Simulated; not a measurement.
# CH₄AlFO: single points with varied inputs

Aim: run CH₄AlFO under a spread of inputs, and see what each costs and gives.

The runs use an electronic-structure code, Gaussian basis; the settings change from run to run.

## Step 1: The relaxed structure

The geometry comes from an earlier relaxation with PBE0-D4 in a triple-zeta def2 set; it is a stationary point, not always the lowest conformer.

SMILES `[OH][AlH][CH2]F`, 8 atoms, charge 0, spin multiplicity 1.

Atoms are counted from 1 here; the program's logs count them from 0.

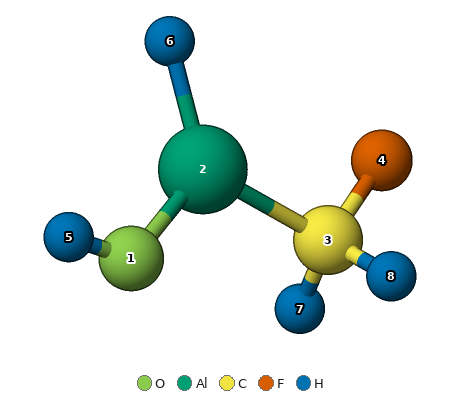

The geometry (oxygen green, aluminium teal, carbon yellow, fluorine orange, hydrogen blue); atoms are numbered from 1 in the order of the file.

## Step 2: rPW86-PBE/def2-TZVPP

Options: atoms shaken by 0.15 Å, rVV10 dispersion.

Contents of in.yaml:

```yaml
crystal:
  periodic: [false, false, false]
  atoms:
    - {symbol: O, position_ang: [-1.655790, 0.549640, -0.657665]}
    - {symbol: Al, position_ang: [-0.179372, 0.627242, -0.355297]}
    - {symbol: C, position_ang: [0.828834, -1.160424, 0.265849]}
    - {symbol: F, position_ang: [1.957586, -1.102562, 0.767094]}
    - {symbol: H, position_ang: [-2.435158, 1.563459, -0.513275]}
    - {symbol: H, position_ang: [0.688499, 1.932540, 0.037251]}
    - {symbol: H, position_ang: [0.735042, -1.706540, -0.756647]}
    - {symbol: H, position_ang: [0.150926, -1.468866, 0.839797]}
basis:
  gaussian: {orbitals: def2-TZVPP}
hamiltonian: {xc: {name: rPW86-PBE}, dispersion: rvv10}
output: {forces: true}
```

Started as:

```console
dft run in.yaml --threads 2 --pin off --events-out ev --progress --plain --max-ram 4352MiB
```

What it wrote:

```text
Functional definition: rPW86-PBE+rVV10
  name "rPW86-PBE+rVV10"
  cite "Murray, Lee & Langreth, J. Chem. Theory Comput. 5, 2754 (2009) doi:10.1021/ct900365q"
  cite "Perdew, Burke & Ernzerhof, Phys. Rev. Lett. 77, 3865 (1996) doi:10.1103/PhysRevLett.77.3865"
  cite "Vydrov & Van Voorhis, J. Chem. Phys. 133, 244103 (2010) doi:10.1063/1.3521275"
  cite "Sabatini, Gorni & de Gironcoli, Phys. Rev. B 87, 041108(R) (2013) doi:10.1103/PhysRevB.87.041108"
  parent "pbe"
  exchange = rpw86_x
  correlation = pbe_c + rvv10(6.3, 0.0093)
992 factors; their error is unknown
mean field evaluation 1: about -12460.6002 eV, gradient 9.3e1 eV
mean field evaluation 2: about -12373.3880 eV, gradient 2.0e2 eV
mean field evaluation 4: about -12474.9323 eV, gradient 2.9e1 eV
mean field evaluation 8: about -12476.9343 eV, gradient 1.7e-1 eV
mean field evaluation 16: about -12476.9244 eV, gradient 4.5e-4 eV
mean field -12476.92443773 eV, -458.5185159233 hartree, gradient 1.2e-5 eV, S^2 0.000000; 0 other end points of the search recorded, 0 dependent functions left out
the calculation of the forces begins
reference -12476.92454768 eV, -458.5185199638 hartree; 20, 20 occupied and 171, 171 virtual orbitals, 992 factors
Total energy: -12476.92454768 eV, -458.5185199638 hartree
Atom 0 at    -1.655790     0.549640    -0.657665 Å, force   -12.239793     4.074397    -1.211339 eV/Å
Atom 1 at    -0.179372     0.627242    -0.355297 Å, force     9.978912     0.242952     2.950585 eV/Å
Atom 2 at     0.828834    -1.160424     0.265849 Å, force    -3.214346     2.821717   -10.007656 eV/Å
Atom 3 at     1.957586    -1.102562     0.767094 Å, force     7.368530     0.469342     2.976938 eV/Å
Atom 4 at    -2.435158     1.563459    -0.513275 Å, force     3.376942    -4.520736    -0.778858 eV/Å
Atom 5 at     0.688499     1.932540     0.037251 Å, force    -0.276140     0.162143    -0.316367 eV/Å
Atom 6 at     0.735042    -1.706540    -0.756647 Å, force     0.549571    -0.015196     1.429355 eV/Å
Atom 7 at     0.150926    -1.468866     0.839797 Å, force    -5.543677    -3.234619     4.957343 eV/Å
Dipole moment:    -0.442879     0.197250    -0.150713 e Å
```

It took 8 s on 2 threads of Arm Neoverse V1, shared host.

Largest force 12.957 eV/Å, dipole 2.44 D.

## Step 3: SPW92/6-31++G**

Set apart from the defaults: multiplicity 3, relativity set to scalar, the search for lower states set to light.

Contents of in.yaml:

```yaml
crystal:
  periodic: [false, false, false]
  atoms:
    - {symbol: O, position_ang: [-1.731664, 0.752689, -0.528710]}
    - {symbol: Al, position_ang: [-0.100534, 0.760010, -0.064032]}
    - {symbol: C, position_ang: [0.673450, -1.035666, 0.215790]}
    - {symbol: F, position_ang: [2.019069, -0.929251, 0.592214]}
    - {symbol: H, position_ang: [-2.246467, 1.538790, -0.701250]}
    - {symbol: H, position_ang: [0.700224, 2.111805, 0.119519]}
    - {symbol: H, position_ang: [0.627050, -1.656128, -0.687504]}
    - {symbol: H, position_ang: [0.150975, -1.599349, 0.998272]}
basis:
  gaussian: {orbitals: "6-31++G**"}
magnetization: {spin_polarized: true, initial_magnetization: 2}
hamiltonian: {xc: {name: SPW92}, pseudopotentials: {relativity: scalar}}
scf: {lower_state_search: light}
output: {forces: true}
```

Same command.

What it wrote:

```text
Functional definition: SPW92
  name "SPW92"
  cite "Dirac, Proc. Camb. Phil. Soc. 26, 376 (1930) doi:10.1017/S0305004100016108"
  cite "Slater, Phys. Rev. 81, 385 (1951) doi:10.1103/PhysRev.81.385"
  cite "Perdew & Wang, Phys. Rev. B 45, 13244 (1992) doi:10.1103/PhysRevB.45.13244"
  exchange = slater_x
  correlation = pw_c
979 factors; their error is unknown
mean field evaluation 1: about -12383.9603 eV, gradient 6.3e1 eV
mean field evaluation 2: about -12259.4984 eV, gradient 1.5e2 eV
mean field evaluation 4: about -12381.5806 eV, gradient 5.6e1 eV
mean field evaluation 8: about -12402.0591 eV, gradient 5.0e0 eV
mean field evaluation 16: about -12402.2566 eV, gradient 3.0e-2 eV
mean field evaluation 32: about -12401.4098 eV, gradient 3.6e0 eV
mean field evaluation 64: about -12401.5131 eV, gradient 8.8e-1 eV
mean field evaluation 96: about -12401.8942 eV, gradient 4.5e0 eV
mean field -12402.25665832 eV, -455.7745256419 hartree, gradient 1.0e-5 eV, S^2 2.001119; 8 other end points of the search recorded, 0 dependent functions left out
the calculation of the forces begins
reference -12402.25672867 eV, -455.7745282272 hartree; 21, 19 occupied and 83, 85 virtual orbitals, 979 factors
Total energy: -12402.25672867 eV, -455.7745282272 hartree
Relativity: scalar
Atom 0 at    -1.731664     0.752689    -0.528710 Å, force    -0.274884    -0.397782    -0.067179 eV/Å
Atom 1 at    -0.100534     0.760010    -0.064032 Å, force    -0.073672     0.512069    -0.039154 eV/Å
Atom 2 at     0.673450    -1.035666     0.215790 Å, force     2.268841    -1.600272     0.695106 eV/Å
Atom 3 at     2.019069    -0.929251     0.592214 Å, force    -1.317778    -0.024235    -0.371036 eV/Å
Atom 4 at    -2.246467     1.538790    -0.701250 Å, force    -0.732517     0.489184    -0.224502 eV/Å
Atom 5 at     0.700224     2.111805     0.119519 Å, force     0.447234     0.437917     0.114482 eV/Å
Atom 6 at     0.627050    -1.656128    -0.687504 Å, force     0.036375     0.268887    -0.754298 eV/Å
Atom 7 at     0.150975    -1.599349     0.998272 Å, force    -0.353599     0.314232     0.646581 eV/Å
Dipole moment:    -0.127642    -0.170106    -0.029941 e Å
```

It took 6 s on 2 threads of Arm Neoverse V1, shared host.

Largest force 2.862 eV/Å, dipole 1.03 D, ⟨S²⟩ 2.001.

## Step 4: PBEsol/def2-TZVPP

Set apart from the defaults: D3(BJ) dispersion.

in.yaml, as its differences from that of step 3:

```diff
@@ -12,6 +12,4 @@
 basis:
-  gaussian: {orbitals: "6-31++G**"}
-magnetization: {spin_polarized: true, initial_magnetization: 2}
-hamiltonian: {xc: {name: SPW92}, pseudopotentials: {relativity: scalar}}
-scf: {lower_state_search: light}
+  gaussian: {orbitals: def2-TZVPP}
+hamiltonian: {xc: {name: PBEsol}, dispersion: d3bj}
 output: {forces: true}
```

Launched as before.

What it wrote:

```text
Functional definition: PBEsol
  name "PBEsol"
  cite "Perdew et al., Phys. Rev. Lett. 100, 136406 (2008) doi:10.1103/PhysRevLett.100.136406"
  cite "Perdew, Burke & Ernzerhof, Phys. Rev. Lett. 77, 3865 (1996) doi:10.1103/PhysRevLett.77.3865"
  parent pbesol
  exchange = pbesol_x
  correlation = pbesol_c
992 factors; their error is unknown
mean field evaluation 1: about -12412.3441 eV, gradient 7.9e1 eV
mean field evaluation 2: about -12347.1810 eV, gradient 1.8e2 eV
mean field evaluation 4: about -12423.3638 eV, gradient 1.6e1 eV
mean field evaluation 8: about -12423.9431 eV, gradient 8.5e-2 eV
mean field evaluation 16: about -12423.9297 eV, gradient 5.0e-5 eV
mean field -12423.92972949 eV, -456.5709963169 hartree, gradient 5.0e-5 eV, S^2 0.000000; 0 other end points of the search recorded, 0 dependent functions left out
the calculation of the forces begins
reference -12423.92977233 eV, -456.5709978909 hartree; 20, 20 occupied and 171, 171 virtual orbitals, 992 factors
Total energy: -12423.97211814 eV, -456.5725540711 hartree
Atom 0 at    -1.731664     0.752689    -0.528710 Å, force     0.082801    -0.463795     0.038875 eV/Å
Atom 1 at    -0.100534     0.760010    -0.064032 Å, force     0.108065    -0.069538     0.033613 eV/Å
Atom 2 at     0.673450    -1.035666     0.215790 Å, force     0.024343     0.234119    -0.002458 eV/Å
Atom 3 at     2.019069    -0.929251     0.592214 Å, force     0.238130     0.055020     0.065613 eV/Å
Atom 4 at    -2.246467     1.538790    -0.701250 Å, force    -0.310932     0.459387    -0.103714 eV/Å
Atom 5 at     0.700224     2.111805     0.119519 Å, force     0.095286     0.142947     0.022319 eV/Å
Atom 6 at     0.627050    -1.656128    -0.687504 Å, force    -0.047057    -0.187698    -0.280411 eV/Å
Atom 7 at     0.150975    -1.599349     0.998272 Å, force    -0.190636    -0.170442     0.226163 eV/Å
Dipole moment:    -0.331594     0.167062    -0.099199 e Å
```

It took 2.4 s on 2 threads of Arm Neoverse V1, shared host.

Largest force 0.564 eV/Å, dipole 1.85 D.

## Step 5: PBEsol/cc-pVDZ

This run has D3(BJ) with three-body dispersion.

in.yaml, as its differences from that of step 4:

```diff
@@ -12,4 +12,3 @@
 basis:
-  gaussian: {orbitals: def2-TZVPP}
-hamiltonian: {xc: {name: PBEsol}, dispersion: d3bj}
-output: {forces: true}
+  gaussian: {orbitals: cc-pVDZ}
+hamiltonian: {xc: {name: PBEsol}, dispersion: d3bjatm}
```

Launched as before.

What it wrote:

```text
Functional definition: PBEsol
  name "PBEsol"
  cite "Perdew et al., Phys. Rev. Lett. 100, 136406 (2008) doi:10.1103/PhysRevLett.100.136406"
  cite "Perdew, Burke & Ernzerhof, Phys. Rev. Lett. 77, 3865 (1996) doi:10.1103/PhysRevLett.77.3865"
  parent pbesol
  exchange = pbesol_x
  correlation = pbesol_c
936 factors; their error is unknown
mean field evaluation 1: about -12411.5063 eV, gradient 6.8e1 eV
mean field evaluation 2: about -12355.7260 eV, gradient 1.6e2 eV
mean field evaluation 4: about -12420.4235 eV, gradient 1.3e1 eV
mean field evaluation 8: about -12420.8309 eV, gradient 6.5e-2 eV
mean field evaluation 16: about -12420.7811 eV, gradient 2.9e-5 eV
mean field -12420.78106069 eV, -456.4552848727 hartree, gradient 2.9e-5 eV, S^2 0.000000; 0 other end points of the search recorded, 0 dependent functions left out
reference -12420.78110125 eV, -456.4552863630 hartree; 20, 20 occupied and 60, 60 virtual orbitals, 936 factors
Total energy: -12420.82334118 eV, -456.4568386519 hartree
```

Wall time 0.85 s (2 threads of Arm Neoverse V1, shared host).

## Step 6: B2PLYP/def2-mTZVPP

Options: multiplicity 3.

in.yaml, as its differences from that of step 5:

```diff
@@ -12,3 +12,5 @@
 basis:
-  gaussian: {orbitals: cc-pVDZ}
-hamiltonian: {xc: {name: PBEsol}, dispersion: d3bjatm}
+  gaussian: {orbitals: def2-mTZVPP}
+magnetization: {spin_polarized: true, initial_magnetization: 2}
+hamiltonian: {xc: {name: B2PLYP}}
+output: {forces: true}
```

Same command.

What it wrote:

```text
Functional definition: B2PLYP
  name "B2PLYP"
  cite "Grimme, J. Chem. Phys. 124, 034108 (2006) doi:10.1063/1.2148954"
  cite "Becke, Phys. Rev. A 38, 3098 (1988) doi:10.1103/PhysRevA.38.3098"
  cite "Lee, Yang & Parr, Phys. Rev. B 37, 785 (1988) doi:10.1103/PhysRevB.37.785"
  parameter a = 0.53
  parameter c = 0.27
  exchange = (1 - a)*b88_x + a*exact_x
  correlation = (1 - c)*lyp_c + c*(mp2_os + mp2_ss)
988 factors; integrals over basis functions are off by at most 1.2e-3 eV
mean field evaluation 1: about -12439.7476 eV, gradient 4.1e1 eV
mean field evaluation 2: about -12439.7764 eV, gradient 4.1e1 eV
mean field evaluation 4: about -12445.8673 eV, gradient 5.8e0 eV
mean field evaluation 8: about -12446.0729 eV, gradient 8.4e-1 eV
mean field evaluation 16: about -12446.1171 eV, gradient 2.3e-1 eV
mean field evaluation 32: about -12447.1467 eV, gradient 1.4e0 eV
mean field evaluation 64: about -12446.3390 eV, gradient 1.1e0 eV
mean field -12447.16370903 eV, -457.4248293164 hartree, gradient 3.2e-6 eV, S^2 2.011268; 8 other end points of the search recorded, 0 dependent functions left out
8 core orbitals not correlated: weight in the atoms' cores, before any rotation towards them, 1.000 or more for the frozen orbitals, at most 0.000 for the correlated occupied ones
reference -12447.16386655 eV, -457.4248351051 hartree; 13, 11 occupied and 88, 90 virtual orbitals, 988 factors
second order -21.15497138 eV of doubles, -0.00000000 eV of singles
the calculation of the forces begins
Total energy: -12452.87570883 eV, -457.6347414370 hartree
Atom 0 at    -1.731664     0.752689    -0.528710 Å, force    -0.539294    -0.140300    -0.150021 eV/Å
Atom 1 at    -0.100534     0.760010    -0.064032 Å, force    -0.779183     1.574762    -0.276254 eV/Å
Atom 2 at     0.673450    -1.035666     0.215790 Å, force     2.355658    -3.065854     0.769719 eV/Å
Atom 3 at     2.019069    -0.929251     0.592214 Å, force    -1.274509     0.040549    -0.360913 eV/Å
Atom 4 at    -2.246467     1.538790    -0.701250 Å, force    -0.216049    -0.018459    -0.060859 eV/Å
Atom 5 at     0.700224     2.111805     0.119519 Å, force     0.575524     0.188704     0.159467 eV/Å
Atom 6 at     0.627050    -1.656128    -0.687504 Å, force     0.036788     0.699220    -0.395829 eV/Å
Atom 7 at     0.150975    -1.599349     0.998272 Å, force    -0.158936     0.721378     0.314691 eV/Å
Dipole moment:     0.049366    -0.238801     0.022876 e Å
```

Wall time 17 s (2 threads of Arm Neoverse V1, shared host); peak memory 0.37 GiB.

Largest force 3.942 eV/Å, dipole 1.18 D, ⟨S²⟩ 2.011.

## Step 7: HSE06/aug-pcseg-2

Set apart from the defaults: charge -1, multiplicity 2, restricted open-shell orbitals, a grid of angular degree 11.

in.yaml, as its differences from that of step 6:

```diff
@@ -12,5 +12,6 @@
 basis:
-  gaussian: {orbitals: def2-mTZVPP}
-magnetization: {spin_polarized: true, initial_magnetization: 2}
-hamiltonian: {xc: {name: B2PLYP}}
+  gaussian: {orbitals: aug-pcseg-2, final_grid: {core_spheres: 5, valence_spheres: 4, degree: 11}}
+total_charge: -1
+magnetization: {spin_polarized: false, initial_magnetization: 1}
+hamiltonian: {xc: {name: HSE06}}
 output: {forces: true}
```

Launched as before.

What it wrote:

```text
Functional definition: HSE06
  name "HSE06"
  cite "Heyd, Scuseria & Ernzerhof, J. Chem. Phys. 118, 8207 (2003) doi:10.1063/1.1564060"
  cite "Krukau, Vydrov, Izmaylov & Scuseria, J. Chem. Phys. 125, 224106 (2006) doi:10.1063/1.2404663"
  cite "Heyd & Scuseria, J. Chem. Phys. 120, 7274 (2004) doi:10.1063/1.1668634"
  cite "Ernzerhof & Perdew, J. Chem. Phys. 109, 3313 (1998) doi:10.1063/1.476928"
  cite "Perdew, Burke & Ernzerhof, Phys. Rev. Lett. 77, 3865 (1996) doi:10.1103/PhysRevLett.77.3865"
  parent pbe
  parameter a = 0.25
  parameter omega = 0.11/bohr
  # The whole range is PBE's own exchange, as in plane waves. The composition of these papers is wPBEh.
  exchange = pbe_x - a*pbe_x_sr(omega) + a*exact_x_sr(omega)
  correlation = pbe_c
1180 factors; their error is unknown
162 factors; integrals over basis functions are off by at most 3.7e-6 eV
mean field evaluation 1: about -12452.0763 eV, gradient 5.0e1 eV
mean field evaluation 2: about -12439.0403 eV, gradient 9.6e1 eV
mean field evaluation 4: about -12456.6719 eV, gradient 8.8e0 eV
mean field evaluation 8: about -12456.9954 eV, gradient 5.3e-1 eV
mean field evaluation 16: about -12457.0013 eV, gradient 9.5e-2 eV
mean field evaluation 32: about -12457.0183 eV, gradient 1.2e-5 eV
mean field evaluation 64: about -12456.4149 eV, gradient 1.0e0 eV
mean field evaluation 96: about -12456.8962 eV, gradient 5.1e-1 eV
mean field evaluation 128: about -12424.3705 eV, gradient 5.9e1 eV
mean field evaluation 160: about -12456.9291 eV, gradient 4.3e-1 eV
mean field -12457.01828118 eV, -457.7869781632 hartree, gradient 1.2e-5 eV, S^2 0.750000; 12 other end points of the search recorded, 0 dependent functions left out
the calculation of the forces begins
reference -12457.01834702 eV, -457.7869805826 hartree; 21, 20 occupied and 259, 260 virtual orbitals, 1180 factors
Total energy: -12457.01834702 eV, -457.7869805826 hartree
Atom 0 at    -1.731664     0.752689    -0.528710 Å, force    -0.557750    -0.135024    -0.155522 eV/Å
Atom 1 at    -0.100534     0.760010    -0.064032 Å, force     0.322954     0.498461     0.077675 eV/Å
Atom 2 at     0.673450    -1.035666     0.215790 Å, force    -0.406585    -0.492532    -0.097946 eV/Å
Atom 3 at     2.019069    -0.929251     0.592214 Å, force     0.286913    -0.100995     0.084641 eV/Å
Atom 4 at    -2.246467     1.538790    -0.701250 Å, force     0.068803    -0.044125     0.020499 eV/Å
Atom 5 at     0.700224     2.111805     0.119519 Å, force     0.063244     0.012475     0.017595 eV/Å
Atom 6 at     0.627050    -1.656128    -0.687504 Å, force     0.116719     0.129629     0.000537 eV/Å
Atom 7 at     0.150975    -1.599349     0.998272 Å, force     0.105703     0.132111     0.052521 eV/Å
Dipole moment:    -0.053998    -0.905786     0.010512 e Å
```

It took 2.4 min on 2 threads of Arm Neoverse V1, shared host; peak memory 1.4 GiB.

Largest force 0.646 eV/Å.

## Step 8: revPBE/STO-3G

Set apart from the defaults: atoms shaken by 0.03 Å.

Contents of in.yaml:

```yaml
crystal:
  periodic: [false, false, false]
  atoms:
    - {symbol: O, position_ang: [-1.786762, 0.807421, -0.540164]}
    - {symbol: Al, position_ang: [-0.100389, 0.798009, -0.043256]}
    - {symbol: C, position_ang: [0.674971, -1.064075, 0.138217]}
    - {symbol: F, position_ang: [2.034120, -0.928363, 0.543969]}
    - {symbol: H, position_ang: [-2.273886, 1.527047, -0.756272]}
    - {symbol: H, position_ang: [0.702371, 2.070690, 0.152261]}
    - {symbol: H, position_ang: [0.621822, -1.673295, -0.648950]}
    - {symbol: H, position_ang: [0.146551, -1.586033, 1.043737]}
basis:
  gaussian: {orbitals: STO-3G}
hamiltonian: {xc: {name: revPBE}}
output: {forces: true}
```

The command is unchanged.

What it wrote:

```text
Functional definition: revPBE
  name "revPBE"
  cite "Zhang & Yang, Phys. Rev. Lett. 80, 890 (1998) doi:10.1103/PhysRevLett.80.890"
  cite "Perdew, Burke & Ernzerhof, Phys. Rev. Lett. 77, 3865 (1996) doi:10.1103/PhysRevLett.77.3865"
  parameter kappa = 1.245
  parameter beta = 0.06672455060314922
  exchange = pbe_x(kappa = kappa, mu = beta*pi^2/3)
  correlation = pbe_c(beta = beta)
362 factors; integrals over basis functions are off by at most 6.7e-5 eV
mean field evaluation 1: about -12295.7199 eV, gradient 2.9e1 eV
mean field evaluation 2: about -12269.2917 eV, gradient 1.0e2 eV
mean field evaluation 4: about -12298.5961 eV, gradient 3.0e0 eV
mean field evaluation 8: about -12298.5593 eV, gradient 8.1e-2 eV
mean field -12298.55937002 eV, -451.9637205851 hartree, gradient 2.4e-5 eV, S^2 0.000000; 0 other end points of the search recorded, 0 dependent functions left out
the calculation of the forces begins
reference -12298.55939529 eV, -451.9637215139 hartree; 20, 20 occupied and 8, 8 virtual orbitals, 362 factors
Total energy: -12298.55939529 eV, -451.9637215139 hartree
Atom 0 at    -1.786762     0.807421    -0.540164 Å, force     6.432442    -8.487843     2.658157 eV/Å
Atom 1 at    -0.100389     0.798009    -0.043256 Å, force    -2.147907    -0.508475    -1.074546 eV/Å
Atom 2 at     0.674971    -1.064075     0.138217 Å, force    -0.617728     4.565293     6.594699 eV/Å
Atom 3 at     2.034120    -0.928363     0.543969 Å, force     0.957868    -0.055154    -0.046602 eV/Å
Atom 4 at    -2.273886     1.527047    -0.756272 Å, force    -4.117036     7.925684    -1.891601 eV/Å
Atom 5 at     0.702371     2.070690     0.152261 Å, force     0.011210     0.001856     0.070326 eV/Å
Atom 6 at     0.621822    -1.673295    -0.648950 Å, force    -0.667349    -3.778434    -5.014640 eV/Å
Atom 7 at     0.146551    -1.586033     1.043737 Å, force     0.148499     0.337073    -1.295793 eV/Å
Dipole moment:    -0.246165     0.303068    -0.071893 e Å
```

It took 0.6 s on 2 threads of Arm Neoverse V1, shared host.

Largest force 10.977 eV/Å, dipole 1.91 D.

[end of part 1 of 2]
